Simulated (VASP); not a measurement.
# ZrO₂: density of states

ZrO₂ (space group Fm3̄m, No. 225); a = 5.070 Å. An r²SCAN calculation with spin–orbit coupling by VASP (7 × 7 × 7 k-points). Zero is the top of the valence band.

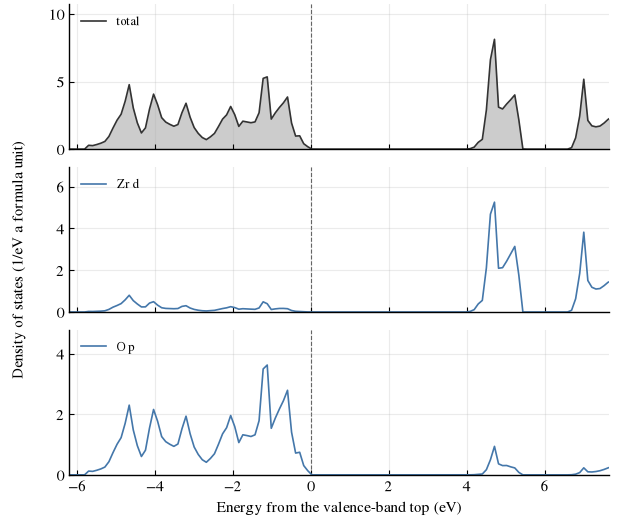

On the mesh of the run the filled and the empty states are 4.00 eV apart. A run along a band path gives 3.91 eV. The filled states reach without a break from zero down to about −5.7 eV and hold 12 electrons a formula unit; taken together they are mostly O p (about 60 %). The run's other 12 electrons a formula unit lie deeper. In the first eV above the gap the states are mostly Zr d (about 70 %). r²SCAN as a rule gives too small a gap, so the measured one is probably larger. The curves by orbital and the shares of the total count only what lies inside spheres round the atoms; the rest lies between them. Pure ZrO₂ takes this form only at high temperature.

Run time: 2.3 min on 4 MPI ranks of AMD EPYC 7R43 (Zen 3), shared host (VASP, SCF and DOS, r2SCAN, spin-orbit, ZrO2, 3 atoms, k-mesh 7×7×7, cutoff 520 eV).
